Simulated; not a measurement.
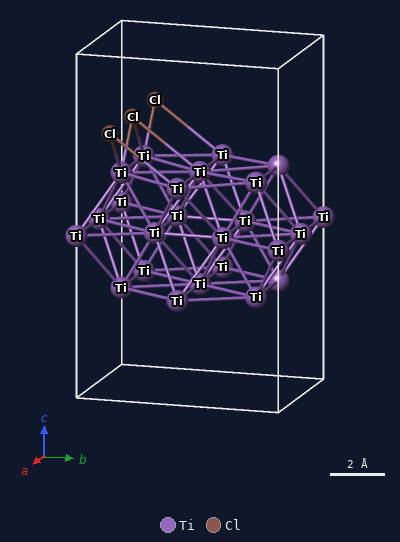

**Figure 1.** The starting structure (ball-and-stick view of the 2 × 1 repeat of the cell, with the vacuum cut short, seen slightly off an axis). An atom can appear more than once, as a periodic image.

# Ti₉Cl: geometry relaxation (part 1 of 2)

The run: geometry relaxation of Ti₉Cl (slab, 10 atoms in the cell). Method and program: DFT PBE, scalar-relativistic, plane waves, PAW, PAW set soft_1, no spin polarisation.

The structure derives from a Materials Project entry. The input holds or restrains some coordinates. Forces given for the steps count only the free coordinates.

## Log
```
Engine: dft, x86_64-unknown-linux-gnu
Pseudopotentials: kind: paw
Pseudopotential: Ti, paw, valence charge 12, recommended cutoff 420 eV (normal), [file]
Pseudopotential: Cl, paw, valence charge 7, recommended cutoff 420 eV (normal), [file]
Functional definition: PBE
  parameter kappa = 0.804
  parameter beta = 0.06672455060314922
  exchange = pbe_x(kappa = kappa, mu = beta*pi^2/3)
  correlation = pbe_c(beta = beta)
Crystal: 10 atoms, lattice volume = 447.603 Å³
Basis set: ecut = 420 eV, 8753 PW (Γ), exchange–correlation on 40×108×270 points (8 copies of the dense FFT grid, shifted against one another)
Bands: 69, of which v1, the nominal top of the filled ones, is band 58 counted from 1 (57 counted from 0)
Symmetry: 2 space group operations
Space group: Pm (ITA 6), of the structure as read, at distance tolerance 7.6e-5 Å
k-points: 15 of 36 (time reversal used)
Non-local potential: Ti, projectors of the file, l = 0: 3, l = 1: 2, l = 2: 3, l = 3: 1
Non-local potential: Cl, projectors of the file, l = 0: 2, l = 1: 2, l = 2: 1
PAW form: soft (Blöchl's): semilocal exchange-correlation on the pseudo side does not see the compensation charge
PAW one-centre angular grid: Ti, 590 points (default); XC on 64 Gauss nodes
PAW one-centre angular grid: Cl, 110 points (default); XC on 64 Gauss nodes
Initial density: superposition of atomic densities (neutral atoms: chi_scale 0, normalization atom)
Initial wavefunctions: pseudopotential atomic-orbital guess
Functional: x = pbe(κ = 0.804, μ = 0.2195149727645171), c = pbe(β = 0.06672455060314922)
SCF iter   1: F=—  HF=-23583.209273 eV  |F-HF|=—  |Δ(HF+E_count)|=         —  Δρ=5.86e-2  dr2=1.19e2  ethr=3.10e-3  p=-0.000 e·Å  D=-5.94e-7 V/Å  ΔV_dip=0.00 eV  dr2_dipole=1.71e-1  V_vac-E_F(+/−)=8.00/8.00 eV  ⟨swp⟩=10.2  Hψ=5155  notcnv=0
efield: sawtooth ramp at fractional position 0.8377 (placed from the atoms, in the widest stretch of the axis that holds none; the zero of the levels goes with the place), width 0.0400; the density the first Hamiltonian is built on has a dipole p = -0.000 e·Å; the dipole correction subtracts the counter field D = -5.94e-7 V/Å, which shifts the + side's vacuum level by +0.00 eV against the − side's; the planar-averaged density in the ramp window peaks in size at 8.4e-7 e/Å³
preconditioner: auto → LDOS  [metal: Δε(μ)=0.016 eV  Ē_g=3.600 eV  σ=0.100 eV  W_gap=0.09  n_scr=56 (ndim 8)  ℏωp=11.5 eV  f_vac=0.527  D(μ)=13.12/eV (n_scr^D=68)  β→1.0]
SCF iter   2: F=—  HF=-23581.080777 eV  |F-HF|=—  |Δ(HF+E_count)|=    2.13e0  Δρ=5.29e-2  dr2=1.21e2  ethr=3.10e-3  p=-0.033 e·Å  D=-1.32e-2 V/Å  ΔV_dip=0.26 eV  dr2_dipole=2.67e0  V_vac-E_F(+/−)=1.59/1.33 eV  ⟨swp⟩=8.9  Hψ=3971  notcnv=0  defer=41
SCF iter   3: F=—  HF=-23573.275724 eV  |F-HF|=—  |Δ(HF+E_count)|=    7.81e0  Δρ=1.33e-2  dr2=3.21e0  ethr=3.10e-3  p=0.028 e·Å  D=1.15e-2 V/Å  ΔV_dip=-0.23 eV  dr2_dipole=8.33e-1  V_vac-E_F(+/−)=4.25/4.48 eV  ⟨swp⟩=5.7  Hψ=2862  notcnv=0  defer=34
SCF iter   4: F=—  HF=-23573.285097 eV  |F-HF|=—  |Δ(HF+E_count)|=   9.37e-3  Δρ=4.70e-3  dr2=3.24e-1  ethr=2.79e-3  p=0.054 e·Å  D=2.17e-2 V/Å  ΔV_dip=-0.43 eV  dr2_dipole=4.81e-2  V_vac-E_F(+/−)=4.22/4.65 eV  ⟨swp⟩=3.1  Hψ=1344  notcnv=0  defer=26
SCF iter   5: F=—  HF=-23573.291949 eV  |F-HF|=—  |Δ(HF+E_count)|=   6.85e-3  Δρ=1.86e-3  dr2=2.57e-2  ethr=2.81e-4  p=0.049 e·Å  D=1.97e-2 V/Å  ΔV_dip=-0.39 eV  dr2_dipole=2.33e-3  V_vac-E_F(+/−)=4.09/4.49 eV  ⟨swp⟩=3.1  Hψ=1565  notcnv=0  defer=25
SCF iter   6: F=—  HF=-23573.296063 eV  |F-HF|=—  |Δ(HF+E_count)|=   4.11e-3  Δρ=1.33e-3  dr2=2.32e-2  ethr=2.23e-5  p=0.046 e·Å  D=1.84e-2 V/Å  ΔV_dip=-0.37 eV  dr2_dipole=1.74e-3  V_vac-E_F(+/−)=4.06/4.43 eV  ⟨swp⟩=2.5  Hψ=1740  notcnv=0  defer=24
SCF iter   7: F=—  HF=-23573.296082 eV  |F-HF|=—  |Δ(HF+E_count)|=   1.84e-5  Δρ=3.59e-4  dr2=1.23e-3  ethr=2.02e-5  p=0.043 e·Å  D=1.74e-2 V/Å  ΔV_dip=-0.35 eV  dr2_dipole=3.60e-4  V_vac-E_F(+/−)=4.06/4.40 eV  ⟨swp⟩=1.9  Hψ=1196  notcnv=0  defer=24
SCF iter   8: F=—  HF=-23573.296899 eV  |F-HF|=—  |Δ(HF+E_count)|=   8.17e-4  Δρ=1.59e-4  dr2=1.78e-4  ethr=1.07e-6  p=0.041 e·Å  D=1.64e-2 V/Å  ΔV_dip=-0.33 eV  dr2_dipole=3.95e-6  V_vac-E_F(+/−)=4.06/4.39 eV  ⟨swp⟩=2.1  Hψ=1369  notcnv=0  defer=24
SCF iter   9: F=—  HF=-23573.296968 eV  |F-HF|=—  |Δ(HF+E_count)|=   6.92e-5  Δρ=6.85e-5  dr2=5.63e-5  ethr=1.55e-7  p=0.040 e·Å  D=1.60e-2 V/Å  ΔV_dip=-0.32 eV  dr2_dipole=8.83e-6  V_vac-E_F(+/−)=4.06/4.38 eV  ⟨swp⟩=2.3  Hψ=1356  notcnv=0  defer=24
SCF iter  10: F=—  HF=-23573.296982 eV  |F-HF|=—  |Δ(HF+E_count)|=   1.38e-5  Δρ=3.50e-5  dr2=2.01e-5  ethr=4.89e-8  p=0.039 e·Å  D=1.59e-2 V/Å  ΔV_dip=-0.32 eV  dr2_dipole=2.51e-6  V_vac-E_F(+/−)=4.06/4.38 eV  ⟨swp⟩=2.1  Hψ=1242  notcnv=0  defer=24
SCF iter  11: F=-23573.296986 eV  HF=-23573.296986 eV  |F-HF|=2.75e-7  |Δ(HF+E_count)|=   3.44e-6  Δρ=1.03e-5  dr2=8.11e-7  ethr=1.36e-8  p=0.039 e·Å  D=1.58e-2 V/Å  ΔV_dip=-0.32 eV  dr2_dipole=1.30e-8  V_vac-E_F(+/−)=4.06/4.37 eV  ⟨swp⟩=32.6  Hψ=11721  notcnv=0
SCF 1 converged in 11 iterations: F = -23573.296986 eV  dr2 = 8.11e-7
  greatest PAW one-centre occupation: 0.999 electrons in one spin orbital (limit 2), on the Ti atom at site 3 (counted from 0), in its partial waves of l = 0
relax step   1: F+E_penalty+E_count = -23573.29698597 eV  Δ(F+E_penalty+E_count) = +0.000e0 eV  max|allowed force component| = 1.002e0 eV/Å  Δτ_max = 0.0000 Å  (11 SCF iters, dr2 threshold 1.56e-5 eV, accepted)
Initial density: handed on by an earlier stage of this run
Initial wavefunctions: those handed on with the density
iter 1 solved again at ethr=4.16e-5 eV; its pass at ethr=3.10e-3 eV (dr2=4.79e-2 eV) is discarded
SCF iter   1: F=—  HF=-23573.342745 eV  |F-HF|=—  |Δ(HF+E_count)|=         —  Δρ=1.96e-3  dr2=4.54e-2  ethr=4.16e-5  p=0.039 e·Å  D=1.58e-2 V/Å  ΔV_dip=-0.32 eV  dr2_dipole=2.58e-4  V_vac-E_F(+/−)=4.06/4.37 eV  ⟨swp⟩=2.0  Hψ=2834  notcnv=0  defer=21
efield: sawtooth ramp at fractional position 0.8377 (handed on by an earlier solve), width 0.0400; the density the first Hamiltonian is built on has a dipole p = 0.039 e·Å; the dipole correction subtracts the counter field D = 1.58e-2 V/Å, which shifts the + side's vacuum level by -0.32 eV against the − side's; the planar-averaged density in the ramp window peaks in size at 8.0e-6 e/Å³
preconditioner: auto → LDOS  [metal: Δε(μ)=0.015 eV  Ē_g=2.981 eV  σ=0.100 eV  W_gap=0.08  n_scr=56 (ndim 8)  ℏωp=11.4 eV  f_vac=0.540  D(μ)=15.03/eV (n_scr^D=110)  β→1.0]
SCF iter   2: F=—  HF=-23573.339256 eV  |F-HF|=—  |Δ(HF+E_count)|=   3.49e-3  Δρ=1.25e-3  dr2=1.43e-2  ethr=3.94e-5  p=0.025 e·Å  D=1.02e-2 V/Å  ΔV_dip=-0.20 eV  dr2_dipole=3.75e-6  V_vac-E_F(+/−)=4.17/4.37 eV  ⟨swp⟩=3.0  Hψ=1362  notcnv=0  defer=21
SCF iter   3: F=—  HF=-23573.337412 eV  |F-HF|=—  |Δ(HF+E_count)|=   1.84e-3  Δρ=3.90e-4  dr2=1.79e-3  ethr=1.25e-5  p=0.030 e·Å  D=1.21e-2 V/Å  ΔV_dip=-0.24 eV  dr2_dipole=7.29e-6  V_vac-E_F(+/−)=4.13/4.37 eV  ⟨swp⟩=3.0  Hψ=1418  notcnv=0  defer=21
SCF iter   4: F=—  HF=-23573.337247 eV  |F-HF|=—  |Δ(HF+E_count)|=   1.65e-4  Δρ=1.12e-4  dr2=2.17e-4  ethr=1.56e-6  p=0.028 e·Å  D=1.14e-2 V/Å  ΔV_dip=-0.23 eV  dr2_dipole=1.63e-5  V_vac-E_F(+/−)=4.14/4.37 eV  ⟨swp⟩=2.1  Hψ=1368  notcnv=0  defer=22
SCF iter   5: F=-23573.337213 eV  HF=-23573.337242 eV  |F-HF|=2.88e-5  |Δ(HF+E_count)|=   4.71e-6  Δρ=5.32e-5  dr2=3.38e-5  ethr=5.46e-8  p=0.028 e·Å  D=1.12e-2 V/Å  ΔV_dip=-0.22 eV  dr2_dipole=3.26e-6  V_vac-E_F(+/−)=4.15/4.37 eV  ⟨swp⟩=23.7  Hψ=10908  notcnv=0
SCF 2 converged in 5 iterations: F = -23573.337213 eV  dr2 = 3.38e-5
  Residual-converged pass: ⟨swp⟩=1.0  Hψ=1095  notcnv=0  max |occ|·‖R‖ = 7.0e-9 eV (tolerance 1.0e-8 eV)  dr2=3.38e-5  dr2_onsite=1.24e-6  max |Δocc| = 8.1e-11
relax step   2: F+E_penalty+E_count = -23573.33721300 eV  Δ(F+E_penalty+E_count) = -4.023e-2 eV  max|allowed force component| = 3.631e-1 eV/Å  Δτ_max = 0.0598 Å  (5 SCF iters, dr2 threshold 6.28e-5 eV, accepted)
SCF iter   1: F=—  HF=-23573.346354 eV  |F-HF|=—  |Δ(HF+E_count)|=         —  Δρ=1.28e-3  dr2=1.99e-2  ethr=1.84e-4  p=0.028 e·Å  D=1.12e-2 V/Å  ΔV_dip=-0.22 eV  dr2_dipole=3.72e-4  V_vac-E_F(+/−)=4.15/4.37 eV  ⟨swp⟩=2.0  Hψ=1768  notcnv=0  defer=12
efield: sawtooth ramp at fractional position 0.8377 (handed on by an earlier solve), width 0.0400; the density the first Hamiltonian is built on has a dipole p = 0.028 e·Å; the dipole correction subtracts the counter field D = 1.12e-2 V/Å, which shifts the + side's vacuum level by -0.22 eV against the − side's; the planar-averaged density in the ramp window peaks in size at 7.9e-6 e/Å³
preconditioner: auto → LDOS  [metal: Δε(μ)=0.022 eV  Ē_g=3.106 eV  σ=0.100 eV  W_gap=0.12  n_scr=56 (ndim 8)  ℏωp=11.4 eV  f_vac=0.539  D(μ)=15.11/eV (n_scr^D=114)  β→1.0]
SCF iter   2: F=—  HF=-23573.344475 eV  |F-HF|=—  |Δ(HF+E_count)|=   1.88e-3  Δρ=8.49e-4  dr2=6.79e-3  ethr=1.73e-5  p=0.017 e·Å  D=7.05e-3 V/Å  ΔV_dip=-0.14 eV  dr2_dipole=1.86e-5  V_vac-E_F(+/−)=4.23/4.37 eV  ⟨swp⟩=3.0  Hψ=1557  notcnv=0  defer=12
SCF iter   3: F=—  HF=-23573.344140 eV  |F-HF|=—  |Δ(HF+E_count)|=   3.35e-4  Δρ=2.61e-4  dr2=7.54e-4  ethr=5.91e-6  p=0.021 e·Å  D=8.35e-3 V/Å  ΔV_dip=-0.17 eV  dr2_dipole=2.46e-10  V_vac-E_F(+/−)=4.21/4.37 eV  ⟨swp⟩=2.9  Hψ=1355  notcnv=0  defer=12
SCF iter   4: F=—  HF=-23573.344059 eV  |F-HF|=—  |Δ(HF+E_count)|=   8.14e-5  Δρ=7.67e-5  dr2=1.06e-4  ethr=6.55e-7  p=0.019 e·Å  D=7.82e-3 V/Å  ΔV_dip=-0.16 eV  dr2_dipole=7.22e-6  V_vac-E_F(+/−)=4.22/4.37 eV  ⟨swp⟩=2.1  Hψ=1358  notcnv=0  defer=12
SCF iter   5: F=—  HF=-23573.344056 eV  |F-HF|=—  |Δ(HF+E_count)|=   2.42e-6  Δρ=4.05e-5  dr2=2.11e-5  ethr=9.24e-8  p=0.019 e·Å  D=7.67e-3 V/Å  ΔV_dip=-0.15 eV  dr2_dipole=2.21e-6  V_vac-E_F(+/−)=4.22/4.37 eV  ⟨swp⟩=2.2  Hψ=1349  notcnv=0  defer=12
SCF iter   6: F=-23573.344054 eV  HF=-23573.344057 eV  |F-HF|=3.95e-6  |Δ(HF+E_count)|=   1.27e-6  Δρ=1.87e-5  dr2=4.61e-6  ethr=7.17e-9  p=0.019 e·Å  D=7.67e-3 V/Å  ΔV_dip=-0.15 eV  dr2_dipole=4.43e-7  V_vac-E_F(+/−)=4.22/4.37 eV  ⟨swp⟩=23.5  Hψ=10751  notcnv=0
SCF 3 converged in 6 iterations: F = -23573.344054 eV  dr2 = 4.61e-6
relax step   3: F+E_penalty+E_count = -23573.34405353 eV  Δ(F+E_penalty+E_count) = -6.841e-3 eV  max|allowed force component| = 1.964e-2 eV/Å  Δτ_max = 0.0408 Å  (6 SCF iters, dr2 threshold 8.24e-6 eV, accepted)
iter 1 solved again at ethr=4.06e-9 eV; its pass at ethr=3.10e-3 eV (dr2=4.67e-6 eV) is discarded
SCF iter   1: F=—  HF=-23573.343618 eV  |F-HF|=—  |Δ(HF+E_count)|=         —  Δρ=1.87e-5  dr2=4.66e-6  ethr=4.06e-9  p=0.019 e·Å  D=7.67e-3 V/Å  ΔV_dip=-0.15 eV  dr2_dipole=4.68e-7  V_vac-E_F(+/−)=4.22/4.37 eV  ⟨swp⟩=1.0  Hψ=2520  notcnv=0
efield: sawtooth ramp at fractional position 0.8377 (handed on by an earlier solve), width 0.0400; the density the first Hamiltonian is built on has a dipole p = 0.019 e·Å; the dipole correction subtracts the counter field D = 7.67e-3 V/Å, which shifts the + side's vacuum level by -0.15 eV against the − side's; the planar-averaged density in the ramp window peaks in size at 7.9e-6 e/Å³
preconditioner: auto → LDOS  [metal: Δε(μ)=0.008 eV  Ē_g=3.089 eV  σ=0.100 eV  W_gap=0.04  n_scr=56 (ndim 8)  ℏωp=11.4 eV  f_vac=0.539  D(μ)=15.08/eV (n_scr^D=114)  β→1.0]
SCF iter   2: F=—  HF=-23573.344058 eV  |F-HF|=—  |Δ(HF+E_count)|=   4.40e-4  Δρ=2.13e-5  dr2=4.44e-6  ethr=4.05e-9  p=0.019 e·Å  D=7.63e-3 V/Å  ΔV_dip=-0.15 eV  dr2_dipole=9.89e-10  V_vac-E_F(+/−)=4.22/4.37 eV  ⟨swp⟩=2.7  Hψ=1665  notcnv=0
SCF iter   3: F=—  HF=-23573.344058 eV  |F-HF|=—  |Δ(HF+E_count)|=   3.61e-7  Δρ=3.84e-6  dr2=1.77e-7  ethr=3.86e-9  p=0.019 e·Å  D=7.65e-3 V/Å  ΔV_dip=-0.15 eV  dr2_dipole=3.10e-8  V_vac-E_F(+/−)=4.22/4.37 eV  ⟨swp⟩=2.0  Hψ=1309  notcnv=0
SCF iter   4: F=-23573.344058 eV  HF=-23573.344058 eV  |F-HF|=1.76e-8  |Δ(HF+E_count)|=   1.01e-7  Δρ=1.83e-6  dr2=3.07e-8  ethr=8.70e-11  p=0.019 e·Å  D=7.65e-3 V/Å  ΔV_dip=-0.15 eV  dr2_dipole=1.12e-10  V_vac-E_F(+/−)=4.22/4.37 eV  ⟨swp⟩=12.6  Hψ=7330  notcnv=0
SCF 4 converged in 4 iterations: F = -23573.344058 eV  dr2 = 3.07e-8
relax step   4: F+E_penalty+E_count = -23573.34405785 eV  Δ(F+E_penalty+E_count) = -4.318e-6 eV  max|allowed force component| = 2.015e-2 eV/Å  Δτ_max = 0.0000 Å  (4 SCF iters, accepted)
```

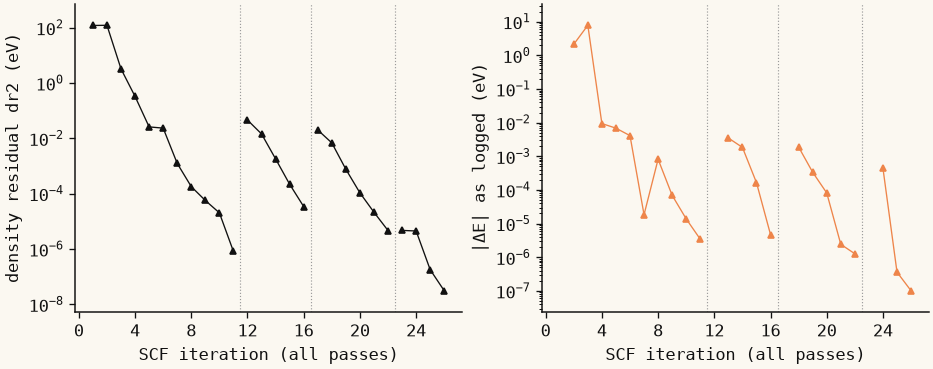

**Figure 2.** Convergence of the self-consistent field: density residual dr2 and size of the energy change against the SCF iteration. The dotted lines part the SCF passes of the relaxation: geometry steps, rejected trials and re-solves on a re-selected basis. The passes take 11, 5, 6 and 4 iterations.

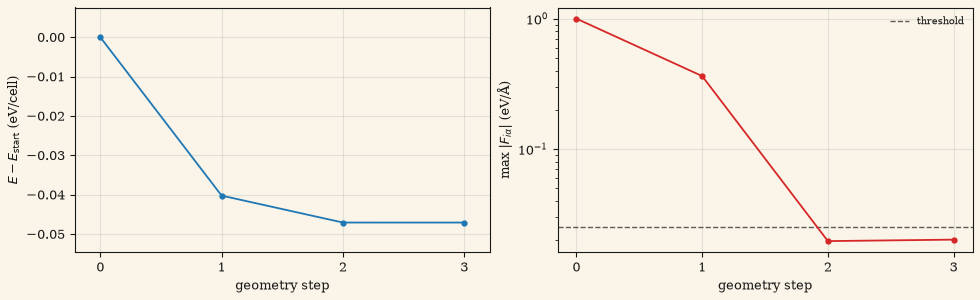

**Figure 3.** Progress of the restrained relaxation, step by step (the first geometry is step 0 here and step 1 in the log).

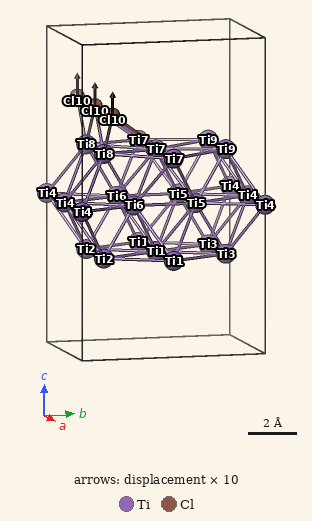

**Figure 4.** The starting structure with the displacements as black arrows, magnified 10 times (ball-and-stick view of the 2 × 1 repeat of the cell, with the vacuum cut short, seen slightly off an axis). The atom that moves furthest is Cl10 (0.10 Å). Ti stays in place. The cell stays as it was. Among the contacts that change: Ti8–Cl10 2.314 → 2.395 Å, Ti7–Cl10 3.275 → 3.336 Å. Among the angles that change: Ti8–Cl10–Ti8 75.4° → 72.5°. After 3 geometry steps the energy has fallen by 47.1 meV per cell of the calculation. The largest force component goes from 1 to 0.02 eV/Å. (Atoms are counted from 1 in the order of the input.)

Time and hardware: a run of the PBE relaxation behind this (10 atoms in its input) took 29 s of wall time on 4 threads of Intel Xeon 6975P-C (Granite Rapids), with a peak memory of 1.2 GiB. Launch command: `dft run input.yaml --threads 4 --pin off --max-ram 12288MiB --backend cpu --events-out ev --progress --plain --runs-dir out`. The host was shared with other jobs. The program was a development build.
